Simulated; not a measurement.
## Zn2F2: single-point calculation

- system: Zn2F2, multiplicity 3
- method: UKS PBE-D4/def2-TZVP

The geometry comes from this level: PBE0-D4/def2-SVP.

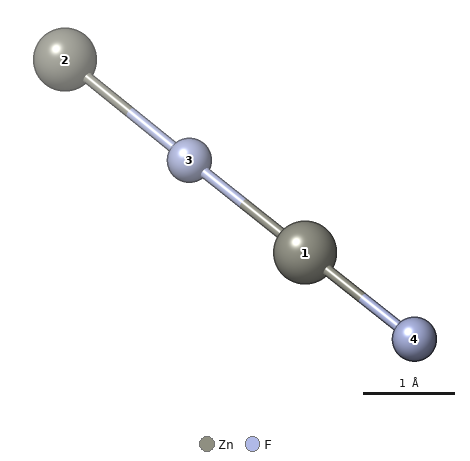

Fig. 1: The structure (ball-and-stick view, seen at an oblique angle; atoms are numbered from 1 in the order of the input). Sticks mark near contacts.

### Results in brief

| quantity | value |
| --- | --- |
| outcome | converged |
| total energy | −102255.1459 eV |
| mean-field energy | −102255.0712 eV |
| dispersion energy | −0.0747 eV |
| ⟨S²⟩ | 2.002 |
| SCF solution under orbital rotations | stable |
| HOMO (either spin) | −2.69 eV |
| LUMO (either spin) | −6.07 eV |
| hardware | 4 threads of Arm Neoverse V1, 23 GiB of memory available, shared host |
| wall time | 11 s (CPU time 38 s) |
| peak memory | 0.37 GiB |

### Input file
```yaml
crystal:
  periodic: [false, false, false]
  atoms:
    - {symbol: Zn, position_ang: [0.461551, 0.483456, 0.697172]}
    - {symbol: Zn, position_ang: [-1.329933, -1.402407, -2.021619]}
    - {symbol: F, position_ang: [-0.389122, -0.430103, -0.618458]}
    - {symbol: F, position_ang: [1.257514, 1.349055, 1.942905]}
basis:
  gaussian: {orbitals: def2-TZVP, initial_orbitals: start.molden}
magnetization: {spin_polarized: true, initial_magnetization: 2}
hamiltonian: {xc: pbe, dispersion: d4}
scf: {omitted_lower_state_checks: [starts]}
output: {orbitals: {seedname: orbitals}}
```

Launch command:
```bash
dft run in.yaml --threads 4 --pin off --events-out ev --progress --plain --max-ram 3916MiB
```

### The program's output
```
Functional definition: PBE
  name "PBE"
  cite "Perdew, Burke & Ernzerhof, Phys. Rev. Lett. 77, 3865 (1996) doi:10.1103/PhysRevLett.77.3865"
  parent pbe
  parameter kappa = 0.804
  parameter beta = 0.06672455060314922
  exchange = pbe_x(kappa = kappa, mu = beta*pi^2/3)
  correlation = pbe_c(beta = beta)
these checks for a lower state are left out or cut short: starts
1232 factors; their error is unknown
mean field evaluation 1: about -102254.8624 eV, gradient 9.3e0 eV
mean field evaluation 2: about -102255.0909 eV, gradient 2.6e-1 eV
mean field evaluation 4: about -102255.0739 eV, gradient 2.8e-1 eV
mean field evaluation 8: about -102255.0711 eV, gradient 1.1e-2 eV
mean field evaluation 16: about -102255.0711 eV, gradient 1.2e-4 eV
mean field -102255.07111378 eV, -3757.8045524549 hartree, gradient 3.4e-6 eV, S^2 2.002224; 0 other end points of the search recorded, 0 dependent functions left out
reference -102255.07116070 eV, -3757.8045541791 hartree; 40, 38 occupied and 118, 120 virtual orbitals, 1232 factors
Total energy: -102255.14589558 eV, -3757.8073006354 hartree
Checks for a lower state left out: starts
```

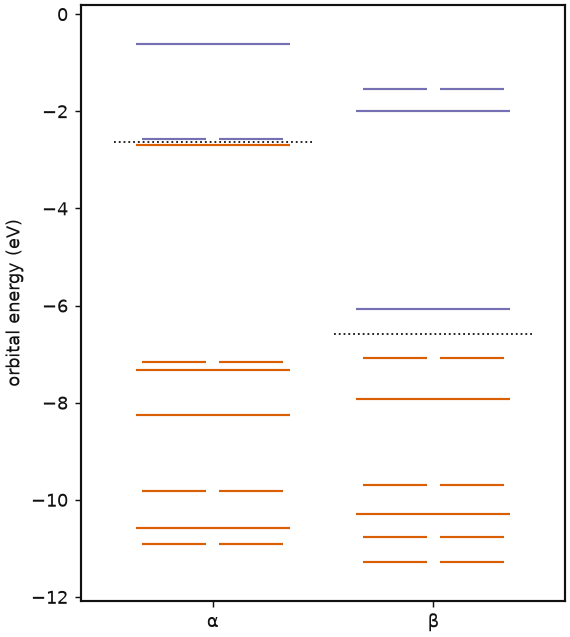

Fig. 2: Orbital energies near the frontier for α and β spins; the dotted line parts filled from empty levels, and levels within 0.02 eV of each other stand side by side. α: highest filled −2.69 eV, lowest empty −2.58 eV, 0.11 eV apart; β: highest filled −7.08 eV, lowest empty −6.07 eV, 1.01 eV apart.
